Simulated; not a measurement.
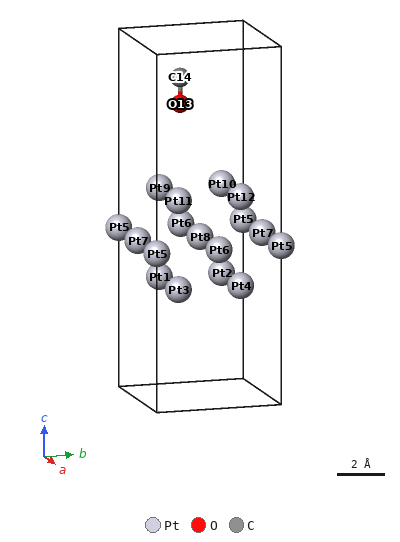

**Figure 1.** The structure (ball-and-stick view of the cell of the calculation, with the vacuum cut short, seen slightly off an axis; atoms are numbered from 1 in the order of the input).

**Pt$_{12}$CO: a changed input and its effect**

System: Pt$_{12}$CO (slab, 14 atoms in the cell).
Method of run A: DFT PBE+D3(BJ), scalar-relativistic, plane waves, PAW, PAW set soft_1, no spin polarisation.

The structure derives from an entry of the Crystallography Open Database. Text and figures count atoms from 1; the logs count them from 0 in places.

**Input, run A**
```yaml
crystal:
  lattice:
    - [5.5555401168, 0.0, 0.0]
    - [0.0, 5.5555401168, 0.0]
    - [0.0, 0.0, 22.9346889766]
  atoms:
    - { symbol: Pt, position: [0.25, 0.25, 0.174408295] }
    - { symbol: Pt, position: [0.25, 0.75, 0.174408295] }
    - { symbol: Pt, position: [0.75, 0.25, 0.174408295] }
    - { symbol: Pt, position: [0.75, 0.75, 0.174408295] }
    - { symbol: Pt, position: [0.0, 0.0, 0.2591087317] }
    - { symbol: Pt, position: [0.0, 0.5, 0.2591087317] }
    - { symbol: Pt, position: [0.5, 0.0, 0.2591087317] }
    - { symbol: Pt, position: [0.5, 0.5, 0.2591087317] }
    - { symbol: Pt, position: [0.25, 0.25, 0.3437887902] }
    - { symbol: Pt, position: [0.25, 0.75, 0.3437887902] }
    - { symbol: Pt, position: [0.75, 0.25, 0.3437887902] }
    - { symbol: Pt, position: [0.75, 0.75, 0.3437887902] }
    - { symbol: O, position: [0.25, 0.4166666667, 0.5007562557] }
    - { symbol: C, position: [0.25, 0.4166666667, 0.5508986405] }
basis:
  ecutwfc: 420
kpoints:
  mp_grid: { grid: [5, 5, 1] }
hamiltonian:
  xc: pbe
  pseudopotentials: { kind: paw, paw: { folder: soft_1 } }
  dispersion: d3bj
scf:
  occupations: { method: gaussian, width: 0.1 }
output:
  forces: true
  eigenvalues: true
efield:
  axis: 3
  dipole_correction: true
  ramp_width: 0.04
```

Launched with:
```bash
dft run input.yaml --threads 4 --pin off --max-ram 12288MiB --backend cpu --events-out ev --progress --plain --runs-dir out
```

Hardware: 4 threads of Arm Neoverse N1, 98 GiB of memory available, shared host.

**Output, shortened to warnings, some set-up lines, iterations and results (run A)**
```
Basis set: ecut = 420 eV, 13897 PW (Γ), exchange–correlation on 80×80×320 points (8 copies of the dense FFT grid, shifted against one another)
Symmetry: 2 space group operations
k-points: 9 of 25 (time reversal used)
[...]
SCF iter   1: F=—  HF=-151116.710212 eV  |F-HF|=—  |Δ(HF+E_count)|=         —  Δρ=5.15e-2  dr2=1.96e1  ethr=3.10e-3  p=-0.000 e·Å  D=-2.00e-6 V/Å  ΔV_dip=0.00 eV  …
SCF iter   2: F=—  HF=-151117.181454 eV  |F-HF|=—  |Δ(HF+E_count)|=   4.71e-1  Δρ=5.48e-2  dr2=2.17e1  ethr=3.10e-3  p=0.152 e·Å  D=3.90e-2 V/Å  ΔV_dip=-0.89 eV  …
SCF iter   3: F=—  HF=-151112.694823 eV  |F-HF|=—  |Δ(HF+E_count)|=    4.49e0  Δρ=2.14e-2  dr2=3.80e0  ethr=3.10e-3  p=-0.188 e·Å  D=-4.82e-2 V/Å  ΔV_dip=1.10 eV  …
SCF iter   4: F=—  HF=-151111.972428 eV  |F-HF|=—  |Δ(HF+E_count)|=   7.22e-1  Δρ=6.40e-3  dr2=4.43e-1  ethr=1.68e-3  p=-0.025 e·Å  D=-6.33e-3 V/Å  ΔV_dip=0.15 eV  …
SCF iter   5: F=—  HF=-151111.960215 eV  |F-HF|=—  |Δ(HF+E_count)|=   1.22e-2  Δρ=3.06e-3  dr2=2.85e-1  ethr=1.96e-4  p=-0.019 e·Å  D=-4.96e-3 V/Å  ΔV_dip=0.11 eV  …
SCF iter   6: F=—  HF=-151111.947864 eV  |F-HF|=—  |Δ(HF+E_count)|=   1.24e-2  Δρ=2.10e-3  dr2=6.39e-2  ethr=1.26e-4  p=-0.014 e·Å  D=-3.46e-3 V/Å  ΔV_dip=0.08 eV  …
SCF iter   7: F=—  HF=-151111.944445 eV  |F-HF|=—  |Δ(HF+E_count)|=   3.42e-3  Δρ=7.40e-4  dr2=7.19e-3  ethr=2.83e-5  p=-0.028 e·Å  D=-7.11e-3 V/Å  ΔV_dip=0.16 eV  …
SCF iter   8: F=—  HF=-151111.943895 eV  |F-HF|=—  |Δ(HF+E_count)|=   5.50e-4  Δρ=1.53e-4  dr2=1.29e-4  ethr=3.18e-6  p=-0.022 e·Å  D=-5.54e-3 V/Å  ΔV_dip=0.13 eV  …
SCF iter   9: F=—  HF=-151111.944003 eV  |F-HF|=—  |Δ(HF+E_count)|=   1.08e-4  Δρ=5.72e-5  dr2=4.06e-5  ethr=5.72e-8  p=-0.019 e·Å  D=-4.92e-3 V/Å  ΔV_dip=0.11 eV  …
SCF iter  10: F=—  HF=-151111.943565 eV  |F-HF|=—  |Δ(HF+E_count)|=   4.38e-4  Δρ=1.50e-5  dr2=2.91e-6  ethr=1.80e-8  p=-0.020 e·Å  D=-5.09e-3 V/Å  ΔV_dip=0.12 eV  …
SCF iter  11: F=—  HF=-151111.943567 eV  |F-HF|=—  |Δ(HF+E_count)|=   1.46e-6  Δρ=5.18e-6  dr2=4.15e-7  ethr=1.29e-9  p=-0.020 e·Å  D=-5.08e-3 V/Å  ΔV_dip=0.12 eV  …
SCF iter  12: F=-151111.943567 eV  HF=-151111.943567 eV  |F-HF|=1.75e-8  |Δ(HF+E_count)|=   4.10e-8  Δρ=1.62e-6  dr2=4.26e-8  ethr=4.42e-11  p=-0.020 e·Å  D=-5.08e-3 V/Å  …
SCF 1 converged in 12 iterations: F = -151111.943567 eV  dr2 = 4.26e-8
SCF converged after 12 iterations
Free energy (F): -151111.943567 eV
Harris-Foulkes:  -151111.943567 eV  (|F-HF|=1.75e-8)
Internal energy: -151111.832356 eV  (E = F + TS)
E sigma→0 (E₀):  -151111.887961 eV
Entropy (-TS):   -0.111211 eV (-7.944 meV/atom)
Fermi energy:    2.001126 eV
Dipole field:    D = -0.005056 V/Å  (p = -0.019777 e·Å, saw-weighted, corrected)
Work function:   Φ+ = 5.8152 eV   Φ− = 5.6993 eV
Levels:          The Fermi level and band energies are counted from a zero that moves with the ramp; work functions are not
--- Per-component energies (eV) ---
  E_band       = -6135.767059
  E_kinetic    = 7393.259431
  E_local      = -310753.777972  (includes V_loc(G=0)·N_el)
  E_nonlocal   = 2527.139709
  E_hartree    = 150971.385731
  E_xc         = -2888.727217
  E_vxc        = -3380.718437  (∫ρ·V_xc dr)
  E_paw        = -114068.817033  (= ΣΔE_a)
  E_vpaw       = -3862.058408  (= ΣTr[D̂ρ^β])
  E_aug_tail   = 0.014488  (compensation charges beyond the density's cutoff)
  E_efield     = 0.000050  (sawtooth field / dipole correction)
  E_vefield    = -2.410001  (∫n·V_field dr)
  E_ewald      = 115713.543194
  E_disp       = -5.852736  (pairwise vdW)
  E_smearing   = -0.111211  (= −TS)
  E_closure    = 0.000000  (closes the sum)
  Σ components = -151111.943567   (vs F -151111.943567, Δ=0.00e0)
--- Forces (eV/Å), atoms counted from 1 ---
  atom   1  Pt     0.00000000     0.00181536     0.00218476
  atom   2  Pt     0.00000000    -0.00178279     0.00382839
  atom   3  Pt     0.00000000     0.00089832     0.00453274
  atom   4  Pt     0.00000000    -0.00036791     0.00334861
  atom   5  Pt     0.00189780     0.00111353    -0.00266531
  atom   6  Pt     0.00117620    -0.00067774     0.00006859
  atom   7  Pt    -0.00189780     0.00111353    -0.00266531
  atom   8  Pt    -0.00117620    -0.00067774     0.00006859
  atom   9  Pt     0.00000000    -0.00511707     0.00975788
  atom  10  Pt     0.00000000     0.00296579     0.00997130
  atom  11  Pt     0.00000000     0.00159360     0.00999157
  atom  12  Pt     0.00000000    -0.00162168     0.00894843
  atom  13  O      0.00000000     0.00108735     1.51344774
  atom  14  C      0.00000000    -0.00034649    -1.56085737
  max |Σ_I F_I| component: 3.94e-5 eV/Å
```

For run B the input was changed thus:
```diff
-    - { symbol: O, position: [0.25, 0.4166666667, 0.5007562557] }
-    - { symbol: C, position: [0.25, 0.4166666667, 0.5508986405] }
+    - { symbol: O, position: [0.25, 0.25, 0.5007562557] }
+    - { symbol: C, position: [0.25, 0.25, 0.5508986405] }
```

Predict how the results change.

With the same functional and potentials, run B lies 0.04 meV per atom higher. The number of SCF iterations is the same. The irreducible k-points go from 9 to 6. On the same kind of shared host run B took about 0.53 times as long.

**Output, shortened to warnings, some set-up lines, iterations and results (run B)**
```
Basis set: ecut = 420 eV, 13897 PW (Γ), exchange–correlation on 80×80×320 points (8 copies of the dense FFT grid, shifted against one another)
Symmetry: 8 space group operations
k-points: 6 of 25
[...]
SCF iter   1: F=—  HF=-151116.705239 eV  |F-HF|=—  |Δ(HF+E_count)|=         —  Δρ=5.15e-2  dr2=1.96e1  ethr=3.10e-3  p=-0.000 e·Å  D=-2.00e-6 V/Å  ΔV_dip=0.00 eV  …
SCF iter   2: F=—  HF=-151117.186792 eV  |F-HF|=—  |Δ(HF+E_count)|=   4.82e-1  Δρ=5.47e-2  dr2=2.17e1  ethr=3.10e-3  p=0.156 e·Å  D=4.00e-2 V/Å  ΔV_dip=-0.92 eV  …
SCF iter   3: F=—  HF=-151112.688079 eV  |F-HF|=—  |Δ(HF+E_count)|=    4.50e0  Δρ=2.13e-2  dr2=3.77e0  ethr=3.10e-3  p=-0.185 e·Å  D=-4.74e-2 V/Å  ΔV_dip=1.09 eV  …
SCF iter   4: F=—  HF=-151111.972027 eV  |F-HF|=—  |Δ(HF+E_count)|=   7.16e-1  Δρ=6.39e-3  dr2=4.43e-1  ethr=1.67e-3  p=-0.022 e·Å  D=-5.63e-3 V/Å  ΔV_dip=0.13 eV  …
SCF iter   5: F=—  HF=-151111.959494 eV  |F-HF|=—  |Δ(HF+E_count)|=   1.25e-2  Δρ=3.05e-3  dr2=2.83e-1  ethr=1.96e-4  p=-0.017 e·Å  D=-4.47e-3 V/Å  ΔV_dip=0.10 eV  …
SCF iter   6: F=—  HF=-151111.947153 eV  |F-HF|=—  |Δ(HF+E_count)|=   1.23e-2  Δρ=2.09e-3  dr2=6.41e-2  ethr=1.25e-4  p=-0.011 e·Å  D=-2.94e-3 V/Å  ΔV_dip=0.07 eV  …
SCF iter   7: F=—  HF=-151111.943857 eV  |F-HF|=—  |Δ(HF+E_count)|=   3.30e-3  Δρ=7.21e-4  dr2=6.53e-3  ethr=2.84e-5  p=-0.026 e·Å  D=-6.52e-3 V/Å  ΔV_dip=0.15 eV  …
SCF iter   8: F=—  HF=-151111.943321 eV  |F-HF|=—  |Δ(HF+E_count)|=   5.35e-4  Δρ=1.47e-4  dr2=1.25e-4  ethr=2.89e-6  p=-0.019 e·Å  D=-4.95e-3 V/Å  ΔV_dip=0.11 eV  …
SCF iter   9: F=—  HF=-151111.943399 eV  |F-HF|=—  |Δ(HF+E_count)|=   7.73e-5  Δρ=5.19e-5  dr2=3.21e-5  ethr=5.51e-8  p=-0.017 e·Å  D=-4.35e-3 V/Å  ΔV_dip=0.10 eV  …
SCF iter  10: F=—  HF=-151111.942962 eV  |F-HF|=—  |Δ(HF+E_count)|=   4.36e-4  Δρ=1.42e-5  dr2=2.07e-6  ethr=1.42e-8  p=-0.018 e·Å  D=-4.50e-3 V/Å  ΔV_dip=0.10 eV  …
SCF iter  11: F=—  HF=-151111.942964 eV  |F-HF|=—  |Δ(HF+E_count)|=   1.42e-6  Δρ=4.68e-6  dr2=2.68e-7  ethr=9.16e-10  p=-0.018 e·Å  D=-4.50e-3 V/Å  ΔV_dip=0.10 eV  …
SCF iter  12: F=-151111.942964 eV  HF=-151111.942964 eV  |F-HF|=5.18e-9  |Δ(HF+E_count)|=   2.98e-8  Δρ=1.45e-6  dr2=4.05e-8  ethr=4.42e-11  p=-0.018 e·Å  D=-4.50e-3 V/Å  …
SCF 1 converged in 12 iterations: F = -151111.942964 eV  dr2 = 4.05e-8
SCF converged after 12 iterations
Free energy (F): -151111.942964 eV
Harris-Foulkes:  -151111.942964 eV  (|F-HF|=5.18e-9)
Internal energy: -151111.831743 eV  (E = F + TS)
E sigma→0 (E₀):  -151111.887353 eV
Entropy (-TS):   -0.111221 eV (-7.944 meV/atom)
Fermi energy:    2.006466 eV
Dipole field:    D = -0.004484 V/Å  (p = -0.017540 e·Å, saw-weighted, corrected)
Work function:   Φ+ = 5.8022 eV   Φ− = 5.6993 eV
Levels:          The Fermi level and band energies are counted from a zero that moves with the ramp; work functions are not
--- Per-component energies (eV) ---
  E_band       = -6134.726739
  E_kinetic    = 7393.262348
  E_local      = -310755.596361  (includes V_loc(G=0)·N_el)
  E_nonlocal   = 2527.142228
  E_hartree    = 150972.671354
  E_xc         = -2888.729390
  E_vxc        = -3380.721838  (∫ρ·V_xc dr)
  E_paw        = -114068.817595  (= ΣΔE_a)
  E_vpaw       = -3862.057960  (= ΣTr[D̂ρ^β])
  E_aug_tail   = 0.014438  (compensation charges beyond the density's cutoff)
  E_efield     = 0.000039  (sawtooth field / dipole correction)
  E_vefield    = -2.137398  (∫n·V_field dr)
  E_ewald      = 115714.073667
  E_disp       = -5.852471  (pairwise vdW)
  E_smearing   = -0.111221  (= −TS)
  E_closure    = 0.000000  (closes the sum)
  Σ components = -151111.942964   (vs F -151111.942964, Δ=0.00e0)
--- Forces (eV/Å), atoms counted from 1 ---
  atom   1  Pt    -0.00000000     0.00000000     0.00139556
  atom   2  Pt     0.00000000     0.00000000     0.00487108
  atom   3  Pt     0.00000000     0.00000000     0.00487108
  atom   4  Pt     0.00000000     0.00000000     0.00226731
  atom   5  Pt     0.00180866     0.00180866    -0.00161361
  atom   6  Pt     0.00180866    -0.00180866    -0.00161361
  atom   7  Pt    -0.00180866     0.00180866    -0.00161361
  atom   8  Pt    -0.00180866    -0.00180866    -0.00161361
  atom   9  Pt    -0.00000000     0.00000000     0.00965053
  atom  10  Pt     0.00000000     0.00000000     0.01005236
  atom  11  Pt     0.00000000     0.00000000     0.01005236
  atom  12  Pt    -0.00000000     0.00000000     0.00805832
  atom  13  O      0.00000000     0.00000000     1.51708885
  atom  14  C     -0.00000000     0.00000000    -1.56189036
  max |Σ_I F_I| component: 3.73e-5 eV/Å
```

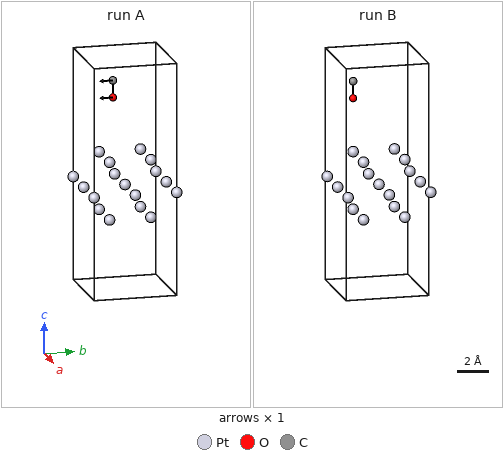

**Figure 2.** The two input geometries at one scale (ball-and-stick view of the cell of the calculation, with the vacuum cut short, seen slightly off an axis). The black arrows on the first give the shifts of the atoms relative to the cell, at true length. The largest moves, 0.93 Å, are those of O and C atoms. Largest moves by element: O 0.93 Å, C 0.93 Å. Pt stays in place. The lattice vectors keep their values.

**The two runs side by side**

```csv
quantity,run A,run B
outcome,converged,converged
free energy per atom (eV),−10793.7103,−10793.7102
"energy per atom, smearing taken to zero (eV)",−10793.7063,−10793.7062
gap on the mesh (eV),0.00,0.00
work function (eV),5.82,5.80
largest force (eV/Å),1.561,1.562
SCF iterations,12,12
irreducible k-points,9,6
plane waves at Γ,13897,13897
wall time (shared host),62 s,33 s
```

For both runs: Spin–orbit coupling is left out, which matters for Pt.
